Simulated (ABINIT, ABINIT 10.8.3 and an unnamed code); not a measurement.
# Excitons of TePb (Fm-3m): kernels and approximations

How far does the k mesh set the exciton binding of TePb (Fm-3m)?

Main program and level: ABINIT 10.8.3 and the unnamed code; PBE and many-body steps on it, plane waves.

## Step 1: Starting point

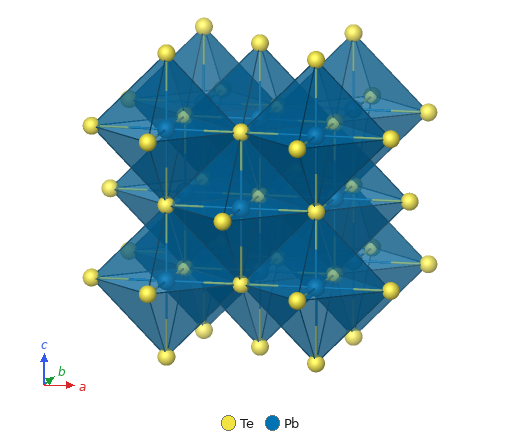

The cell as given, slightly off an axis (tellurium yellow, lead blue). This picture shows the conventional cell, with its axes. Some periodic images of atoms are drawn too.

The cell and positions come from the Crystallography Open Database and are kept as given unless a step says otherwise. Spin-orbit coupling is left out unless a step names it.

## Step 2: Empty states on the mesh, 4×4×4 mesh, 213 bands

This step: ABINIT 10.8.3; DFT, PBE, plane waves, norm-conserving pseudopotentials.

The sums over transitions need many empty states on a uniform mesh; this step solves for them.

Contents of run.abi:

```
acell 3*1.0 Angstrom
rprim 
  -0.000000000000 3.231000000000 3.231000000000
  3.231000000000 0.000000000000 3.231000000000
  3.231000000000 3.231000000000 0.000000000000
ntypat 2
znucl 52 82
natom 2
typat 1 2
xred 
  0.500000000000 0.500000000000 0.500000000000
  0.000000000000 0.000000000000 0.000000000000
pp_dirpath "pseudos"
pseudos "Te.upf, Pb.upf"
ecut 39
ngkpt 4 4 4
nshiftk 1
shiftk 0 0 0
kptopt 1
chksymbreak 0
irdden 1
istwfk *1
nband 213
prtvol 0
optdriver 6
gwr_task "HDIAGO"
paral_kgb 0
occopt 1
indata_prefix "in"
outdata_prefix "out"
tmpdata_prefix "tmp"
```

Run with:

```bash
> OMP_NUM_THREADS=1 mpirun -n 8 abinit run.abi > log
```

Log:

```text
.Version 10.8.3 of ABINIT. v10.8.2 released Aug 2026.

 Symmetries : space group Fm -3 m (#225); Bravais cF (face-center cubic)
[... echo of the input left out ...]
== DATASET  1 ==================================================================
-   mpi_nproc: 8, omp_nthreads: 1 (-1 if OMP is not activated)

--- !DatasetInfo
iteration_state: {dtset: 1, }
dimensions: {natom: 2, nkpt: 8, mband: 213, nsppol: 1, nspinor: 1, nspden: 1, mpw: 5346, }
cutoff_energies: {ecut:  39.0, pawecutdg:  -1.0, }
[...]
Direct band gap semiconductor
 Fundamental gap:     0.739 (eV)
   VBM:     7.229 (eV) at k: [ 5.0000E-01,  0.0000E+00,  0.0000E+00]
   CBM:     7.968 (eV) at k: [ 5.0000E-01,  0.0000E+00,  0.0000E+00]
 Direct gap:         0.739 (eV) at k: [ 5.0000E-01,  0.0000E+00,  0.0000E+00]

== END DATASET(S) ==============================================================
================================================================================

 -outvars: echo values of variables after computation  --------
           etotal      0.0000000000E+00
            nband         213
             nkpt           8
          spgroup         225
 [... the other variables as echoed above ...]

 Calculation completed.
```

Run time: 85 s. Hardware: 8 MPI ranks of Intel Xeon Platinum 8488C (Sapphire Rapids), shared host; peak memory 12 GiB.

This step gave:

- gap: 0.7389 eV
- k of the valence top: 0.5, 0, 0
- k of the conduction bottom: 0.5, 0, 0
- least direct gap: 0.7389 eV
- k points computed: 8
- lowest point of the top converged band, above the valence top: 100.0865 eV

On this mesh the gap is 0.739 eV.

The density comes from a self-consistent run that is not shown.

## Step 3: Screening, 4×4×4 mesh, 205 bands, screening to 179.6 eV

The RPA dielectric matrix is built and inverted for each q.

This step: RPA screening on PBE, plane waves, norm-conserving pseudopotentials.

Edit run.abi of step 2 so:

```diff
@@ -20,10 +20,11 @@
 chksymbreak 0
-irdden 1
 istwfk *1
-nband 213
-prtvol 0
-optdriver 6
-gwr_task "HDIAGO"
-paral_kgb 0
 occopt 1
+irdwfk 1
+optdriver 3
+nband 205
+ecuteps 6.6
+inclvkb 2
+awtr 1
+symchi 1
 indata_prefix "in"
```

Log:

```text
.Version 10.8.3 of ABINIT. v10.8.2 released Aug 2026.

 Symmetries : space group Fm -3 m (#225); Bravais cF (face-center cubic)
[... echo of the input left out ...]
== DATASET  1 ==================================================================
-   mpi_nproc: 8, omp_nthreads: 1 (-1 if OMP is not activated)

--- !DatasetInfo
iteration_state: {dtset: 1, }
dimensions: {natom: 2, nkpt: 8, mband: 205, nsppol: 1, nspinor: 1, nspden: 1, mpw: 5346, }
cutoff_energies: {ecut:  39.0, pawecutdg:  -1.0, }
[...]
--------------------------------------------------------------------------------
[... chi0 elements left out ...]
 For q-point:  0.000010 0.000020 0.000030
  dielectric constant =  38.5581
  dielectric constant without local fields =  41.2415

  Average fulfillment of the sum rule on Im[epsilon] for q-point    1 :     75.76  [%]
[... wings left out ...]
  q-point number  2        q = ( 0.250000, 0.000000, 0.000000) [r.l.u.]
--------------------------------------------------------------------------------
[... chi0 elements left out ...]
  Average fulfillment of the sum rule on Im[epsilon] for q-point    2 :     84.55  [%]

 [... 6 further q-points ...]
```

It took 92 s on 8 MPI ranks; peak memory 3.4 GiB; 12 min of CPU time.

Numbers from this step:

- ε∞ with local fields, on this mesh, along the program's q direction: 38.56
- the same without local fields: 41.24
- plasma frequency: 30.66 eV
- plane waves in the screening matrix: 339

Local fields lower ε∞ by 7 %.

## Step 4: Self-energy, 4×4×4 mesh, 205 bands, screening to 179.6 eV

The self-energy is evaluated for the states that the input lists, and the levels follow from it, in one-shot runs by the linearised quasiparticle equation.

This step: G0W0 on PBE, plane waves, norm-conserving pseudopotentials.

Edit run.abi of step 3 so:

```diff
@@ -23,8 +23,17 @@
 irdwfk 1
-optdriver 3
+optdriver 4
 nband 205
+gwcalctyp 0
+ecutsigx 39
+symsigma 1
+nkptgw 2
+kptgw 
+  0.5000000000 0.0000000000 0.0000000000
+  0.0000000000 0.0000000000 0.0000000000
+bdgw 
+  21 26
+  21 26
 ecuteps 6.6
-inclvkb 2
-awtr 1
-symchi 1
+irdscr 1
+ppmodel 1
 indata_prefix "in"
```

Log:

```text
.Version 10.8.3 of ABINIT. v10.8.2 released Aug 2026.

 Symmetries : space group Fm -3 m (#225); Bravais cF (face-center cubic)
[... echo of the input left out ...]
== DATASET  1 ==================================================================
-   mpi_nproc: 8, omp_nthreads: 1 (-1 if OMP is not activated)

--- !DatasetInfo
iteration_state: {dtset: 1, }
dimensions: {natom: 2, nkpt: 8, mband: 205, nsppol: 1, nspinor: 1, nspden: 1, mpw: 5346, }
cutoff_energies: {ecut:  39.0, pawecutdg:  -1.0, }
[...]
Band     E0 <VxcDFT>   SigX SigC(E0)      Z dSigC/dE  Sig(E)    E-E0       E
[...]
25  11.309 -11.610  -7.068  -4.590   0.792  -0.263 -11.648  -0.038  11.271
       26  11.309 -11.610  -7.068  -4.590   0.792  -0.263 -11.648  -0.038  11.271

== END DATASET(S) ==============================================================
================================================================================

 -outvars: echo values of variables after computation  --------
           etotal      0.0000000000E+00
            nband         205
             nkpt           8
          spgroup         225
 [... the other variables as echoed above ...]

 Calculation completed.
```

Elapsed: 20 s, on 8 MPI ranks; peak memory 2.8 GiB; 2.6 min of CPU time.

This step gave:

- G0W0 gap on the points computed: 0.9070 eV
- starting gap on the mesh: 0.7389 eV
- k of the valence top: 0.5, 0, 0
- k of the conduction bottom: 0.5, 0, 0
- least direct G0W0 gap on the computed points: 0.9070 eV

The gap on the mesh goes from 0.74 eV to 0.91 eV, a correction of +0.17 eV.

The gap opens by 0.168 eV; the next steps shift the empty bands rigidly by 0.168 eV.

## Step 5: Excitons

Light makes an electron and a hole together. The Bethe-Salpeter equation adds their screened attraction and their exchange, in a window of bands around the gap.

This step: Bethe-Salpeter equation on PBE with a scissors shift, plane waves, norm-conserving pseudopotentials.

Edit run.abi of step 4 so:

```diff
@@ -23,17 +23,17 @@
 irdwfk 1
-optdriver 4
-nband 205
-gwcalctyp 0
-ecutsigx 39
-symsigma 1
-nkptgw 2
-kptgw 
-  0.5000000000 0.0000000000 0.0000000000
-  0.0000000000 0.0000000000 0.0000000000
-bdgw 
-  21 26
-  21 26
-ecuteps 6.6
+optdriver 99
+bs_calctype 1
+mbpt_sciss 0.168 eV
+bs_loband 21
+nband 27
+bs_exchange_term 1
+bs_coulomb_term 11
+bs_coupling 0
+bs_algorithm 1
+bs_freq_mesh 0 7 0.05 eV
+zcut 0.15 eV
+ecuteps 4
+ecutwfn 19.5
+inclvkb 2
 irdscr 1
-ppmodel 1
 indata_prefix "in"
```

Log:

```text
.Version 10.8.3 of ABINIT. v10.8.2 released Aug 2026.

 Symmetries : space group Fm -3 m (#225); Bravais cF (face-center cubic)
[... echo of the input left out ...]
== DATASET  1 ==================================================================
-   mpi_nproc: 8, omp_nthreads: 1 (-1 if OMP is not activated)

--- !DatasetInfo
iteration_state: {dtset: 1, }
dimensions: {natom: 2, nkpt: 8, mband: 27, nsppol: 1, nspinor: 1, nspden: 1, mpw: 1893, }
cutoff_energies: {ecut:  19.5, pawecutdg:  -1.0, }
electrons: {nelect:   4.60000000E+01, charge:   0.00000000E+00, occopt:   1.00000000E+00, tsmear:   1.00000000E-02, }

 Exciton: Calculation of dielectric properties by solving the Bethe-Salpeter equation
 in frequency domain and reciprocal space on a transitions basis set.
 Based on a program developed by L. Reining, V. Olevano, F. Sottile,
 S. Albrecht, and G. Onida. Incorporated in ABINIT by M. Giantomassi.

.Using double precision arithmetic ; gwpc =  8

[... cell and pseudopotentials left out ...]
--------------------------------------------------------------------------------

 ==== K-mesh for the wavefunctions ====
 Number of points in the irreducible wedge :     8
[... list of points left out ...]
 Together with 48 symmetry operations and time-reversal symmetry
 yields    64 points in the full Brillouin Zone.

 ==== Q-mesh for the screening function ====
 Number of points in the irreducible wedge :     8
[... list of points left out ...]
 Together with 48 symmetry operations and time-reversal symmetry
 yields    64 points in the full Brillouin Zone.

 vcoul_init : cutoff-mode = AUXILIARY_FUNCTION
 q-points for optical limit:   1
     1)      0.000010    0.000020    0.000030
 setmesh: FFT mesh size selected  =    25x   25x   25
          total number of points  =        15625

 ==== Fundamental parameters for the solution of the Bethe-Salpeter equation: ====
 Algorithm: Direct diagonalization.
 Dimension of the v, W matrices,  npweps  = 169
 Cutoff for the wavefunctions,    npwwfn  = 1893
 Number of k-points in the IBZ,   nkibz   = 8
 Highest empty band included,     nband   = 27
 === Spin UP ===
 Number of resonant transitions          768
 Lowest occupied state                   21
 Highest occupied state                  23
 Lowest unoccupied state                 24
 Highest unoccupied state                27
 Minimum frequency [eV]           Emin    =   0.00
 Maximum frequency [eV]           Emax    =   7.00
 Frequency step [eV]              dE      =   0.05
 Lorentzian broadening [eV]       eta     =   0.15
 RPA L0 with KS energies and KS wavefunctions
 Scissors operator energy [eV] =          0.17
 Local fields effects (v term) included
 Excitonic effects (W term) included
 Full W_GG' included
 W is read from an external SCR file
 Resonant-only calculation (Hermitian case)

 Calculating epsilon_Macro(q-->0,w), along the following directions:
 q = (  1.122084  0.000000  0.000000) [r.l.u.]
 q = (  0.000000  1.122084  0.000000) [r.l.u.]
 q = (  0.000000  0.000000  1.122084) [r.l.u.]
 q = (  0.000000  0.971753  0.971753) [r.l.u.]
 q = (  0.971753  0.000000  0.971753) [r.l.u.]
 q = (  0.971753  0.971753  0.000000) [r.l.u.]
 Number of electrons calculated from density =   45.8229; Expected =   46.0000
 average of density, n =  0.100657
 r_s =    1.3336
 omega_plasma =   30.6040 [eV]

. Writing resonant excitonic Hamiltonian on file out_BSR; file size=   0.00 [Gb].
 Direct diagonalization of the resonant excitonic Hamiltonian, Matrix size= 768
. Using LAPACK sequential version.
 Excitonic eigenvalues in eV up to n=   32
   0.86135   0.86715   0.86717   0.87039   1.37740   1.38309   1.38316   1.38886
   1.38886   1.39056   1.39556   1.39556   1.72577   1.73148   1.73154   1.73871
   1.73872   1.74150   1.74367   1.74369   2.13997   2.14044   2.14322   2.14529
   2.14619   2.14722   2.26860   2.26952   2.26962   2.27137   2.27156   2.27333

 First excitonic eigenvalue=    0.86 [eV]
 Last  excitonic eigenvalue=   11.50 [eV]

 GW  direct gap       0.91  0.00 [eV]
 EXC direct gap       0.86  0.00 [eV]
 EXC binding energy   0.05  0.00 [eV]

 Excitonic eigenvalues up to the GW energy gap [eV]
  1 (  0.86  0.00)
  2 (  0.87  0.00)
  3 (  0.87  0.00)
  4 (  0.87  0.00)

 Macroscopic dielectric function:
 omega [eV] <KS_RPA_nlf>  <GW_RPA_nlf>  <BSE>
   0.0000  39.9812   0.0000  36.2469   0.0000  38.6526   0.0000
   0.0500  40.0262   0.2938  36.2780   0.1975  38.6906   0.2433
   0.1000  40.1619   0.5951  36.3719   0.3984  38.8054   0.4913
   0.1500  40.3912   0.9119  36.5298   0.6062  38.9987   0.7491
   0.2000  40.7183   1.2538  36.7543   0.8249  39.2739   1.0222
   0.2500  41.1497   1.6327  37.0486   1.0592  39.6356   1.3176
   0.3000  41.6938   2.0648  37.4176   1.3149  40.0901   1.6436
   0.3500  42.3607   2.5727  37.8671   1.5991  40.6456   2.0113
   0.4000  43.1610   3.1895  38.4047   1.9218  41.3124   2.4358
   0.4500  44.1017   3.9659  39.0399   2.2962  42.1027   2.9383

 Writing KS-RPA macroscopic dielectric function without local fields to file: out_RPA_NLF_MDF
 Writing GW-RPA macroscopic dielectric function without local fields to file: out_GW_NLF_MDF
 Writing EXC Macroscopic dielectric function to file: out_EXC_MDF

== END DATASET(S) ==============================================================
================================================================================

 -outvars: echo values of variables after computation  --------
           etotal      0.0000000000E+00
            nband          27
             nkpt           8
          spgroup         225
 [... the other variables as echoed above ...]

 Calculation completed.
```

Elapsed: 9.9 s, on 8 MPI ranks; peak memory 0.81 GiB.

This step gave:

* direct gap of the transition levels: 0.9070 eV
* transitions in the window: 768
* first strong exciton (over a fiftieth of the strongest listed): 0.8671 eV
* lowest state: 0.8613 eV
* binding of the lowest state below the direct gap: 0.04565 eV
* Coulomb term of one mesh cell: 0.06513 eV

The binding is 0.70 times the screened Coulomb term of one mesh cell (0.07 eV), so it is not shown settled.

The lowest state lies at 0.861 eV, 0.046 eV under the direct gap.

Lines within 3 meV are set at the lowest of them, and the highest group, which the list may cut short, is left out; lines within 3 meV are set at the lowest of them, and the highest group, which the list may cut short, is left out. Exciton lines, with heights relative to the strongest:

```
position (eV)  lines merged  oscillator strength, relative
        0.861             1                            0.5
        0.867             2                             26
        0.870             1                             11
        1.377             1                             81
        1.383             2                            100
        1.389             3                             51
        1.396             2                            4.8
        1.726             1                             44
```

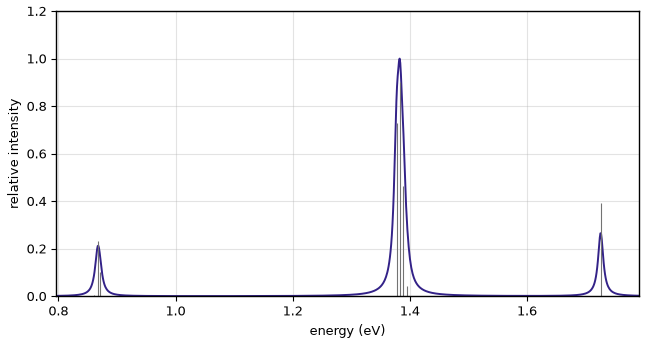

The exciton spectrum, broadened with Lorentzians of width 0.011 eV; bars mark the lines.

The ε₂ has structure finer than the step of the table below, so its rows give means over 0.5 eV, whole bins alone (the curve runs from 0 to 6.95 eV). Peaks (eV: height): BSE 1.40: 74.0, 2.20: 57.5; no electron-hole interaction 1.45: 68.4, 2.25: 58.6; Kohn-Sham, no shift 1.30: 67.6, 2.10: 58.4.

Mean over the three Cartesian directions of q; broadening 0.15 eV; transition window only. Limits: finite bands, cutoff and mesh; no spin-orbit coupling; exciton not shown settled in the k mesh. The ε₂ by photon energy; means over each step:

```
photon energy (eV)   BSE  no electron-hole interaction  Kohn-Sham, no shift
               0.5  4.34                          3.25                 6.31
               1.0  20.4                          15.1                 26.4
               1.5  56.3                          49.8                 49.1
               2.0  45.1                          43.0                 46.5
               2.5  35.5                          42.6                 32.4
               3.0  16.7                          21.1                 17.0
               3.5  7.42                          9.78                 8.42
               4.0  4.46                          5.91                 4.13
               4.5  1.45                          1.96                 1.44
               5.0  1.36                          1.48                 2.19
               5.5  3.50                          4.11                 3.93
               6.0  3.12                          2.81                 3.59
               6.5  3.85                          4.15                 3.54
```

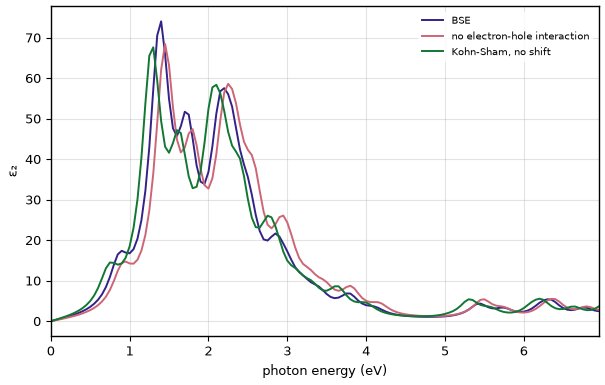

ε₂ against photon energy.

## Step 6: Triplet (no exchange term)

Edit run.abi of step 5 so:

```diff
@@ -27,4 +27,4 @@
 bs_loband 21
-nband 27
-bs_exchange_term 1
+nband 26
+bs_exchange_term 0
 bs_coulomb_term 11
@@ -32,3 +32,3 @@
 bs_algorithm 1
-bs_freq_mesh 0 7 0.05 eV
+bs_freq_mesh 0 5 0.05 eV
 zcut 0.15 eV
```

Log:

```text
.Version 10.8.3 of ABINIT. v10.8.2 released Aug 2026.

 Symmetries : space group Fm -3 m (#225); Bravais cF (face-center cubic)
[... echo of the input left out ...]
== DATASET  1 ==================================================================
-   mpi_nproc: 8, omp_nthreads: 1 (-1 if OMP is not activated)

--- !DatasetInfo
iteration_state: {dtset: 1, }
dimensions: {natom: 2, nkpt: 8, mband: 26, nsppol: 1, nspinor: 1, nspden: 1, mpw: 1893, }
cutoff_energies: {ecut:  19.5, pawecutdg:  -1.0, }
electrons: {nelect:   4.60000000E+01, charge:   0.00000000E+00, occopt:   1.00000000E+00, tsmear:   1.00000000E-02, }

 Exciton: Calculation of dielectric properties by solving the Bethe-Salpeter equation
 in frequency domain and reciprocal space on a transitions basis set.
 Based on a program developed by L. Reining, V. Olevano, F. Sottile,
 S. Albrecht, and G. Onida. Incorporated in ABINIT by M. Giantomassi.

.Using double precision arithmetic ; gwpc =  8

[... cell and pseudopotentials left out ...]
--------------------------------------------------------------------------------

 ==== K-mesh for the wavefunctions ====
 Number of points in the irreducible wedge :     8
[... list of points left out ...]
 Together with 48 symmetry operations and time-reversal symmetry
 yields    64 points in the full Brillouin Zone.

 ==== Q-mesh for the screening function ====
 Number of points in the irreducible wedge :     8
[... list of points left out ...]
 Together with 48 symmetry operations and time-reversal symmetry
 yields    64 points in the full Brillouin Zone.

 vcoul_init : cutoff-mode = AUXILIARY_FUNCTION
 q-points for optical limit:   1
     1)      0.000010    0.000020    0.000030
 setmesh: FFT mesh size selected  =    25x   25x   25
[...]
Number of electrons calculated from density =   45.8229; Expected =   46.0000
 average of density, n =  0.100657
 r_s =    1.3336
 omega_plasma =   30.6040 [eV]

. Writing resonant excitonic Hamiltonian on file out_BSR; file size=   0.00 [Gb].
 Direct diagonalization of the resonant excitonic Hamiltonian, Matrix size= 576
. Using LAPACK sequential version.
 Excitonic eigenvalues in eV up to n=   32
   0.83927   0.83940   0.84323   0.84589   1.35897   1.36733   1.36753   1.38599
   1.38600   1.38867   1.39485   1.39485   1.71172   1.71853   1.71864   1.73617
   1.73618   1.73843   1.74281   1.74282   2.12216   2.12453   2.13250   2.14015
   2.14146   2.14392   2.24376   2.24711   2.25481   2.26251   2.26281   2.26618

 First excitonic eigenvalue=    0.84 [eV]
 Last  excitonic eigenvalue=   10.08 [eV]

 GW  direct gap       0.91  0.00 [eV]
 EXC direct gap       0.84  0.00 [eV]
 EXC binding energy   0.07  0.00 [eV]

 Excitonic eigenvalues up to the GW energy gap [eV]
  1 (  0.84  0.00)
  2 (  0.84  0.00)
  3 (  0.84  0.00)
  4 (  0.85  0.00)

 Macroscopic dielectric function:
 omega [eV] <KS_RPA_nlf>  <GW_RPA_nlf>  <BSE>
   0.0000  39.5601   0.0000  35.8355   0.0000  39.5304   0.0000
   0.0500  39.6051   0.2937  35.8666   0.1974  39.5713   0.2628
   0.1000  39.7408   0.5949  35.9604   0.3981  39.6949   0.5309
[...]
0.4000  42.7385   3.1885  37.9921   1.9209  42.4007   2.6663
   0.4500  43.6789   3.9648  38.6269   2.2952  43.2551   3.2324

 Writing KS-RPA macroscopic dielectric function without local fields to file: out_RPA_NLF_MDF
 Writing GW-RPA macroscopic dielectric function without local fields to file: out_GW_NLF_MDF
 Writing EXC Macroscopic dielectric function to file: out_EXC_MDF

== END DATASET(S) ==============================================================
================================================================================

 -outvars: echo values of variables after computation  --------
           etotal      0.0000000000E+00
            nband          26
             nkpt           8
          spgroup         225
 [... the other variables as echoed above ...]

 Calculation completed.
```

It took 6.7 s on 8 MPI ranks; peak memory 0.78 GiB.

The lowest triplet lies at 0.839 eV; without spin-orbit coupling triplets are dark, so no spectrum is read.

(Part 1 of 3 ends here.)

[Paths, hosts, dates, memory and timing lines, banners, echoed tables and standing remarks are left out of the program output.]

[Logs are printed without paths, hosts, clocks, repeated set-up lines and the standing remarks that a program may print on its own settings, such as how far it seeks lower states.]

[Runs of the session that timed out or met a known fault of the program may be left out.]

[Hosts, paths, dates, database ids (printed as entryN), source tags and the programs' standing remarks are cut or masked in the printed files.]

[G0W0 gaps are taken among the corrected bands and points alone; a level outside them can change the order at an edge.]

[Where the unnamed code stands beside ABINIT at settings called matched, ABINIT's density can come from a denser mesh and the files from another edition; pairs whose starting gaps differed by over 0.03 eV were left out, so agreement reads better than it is.]
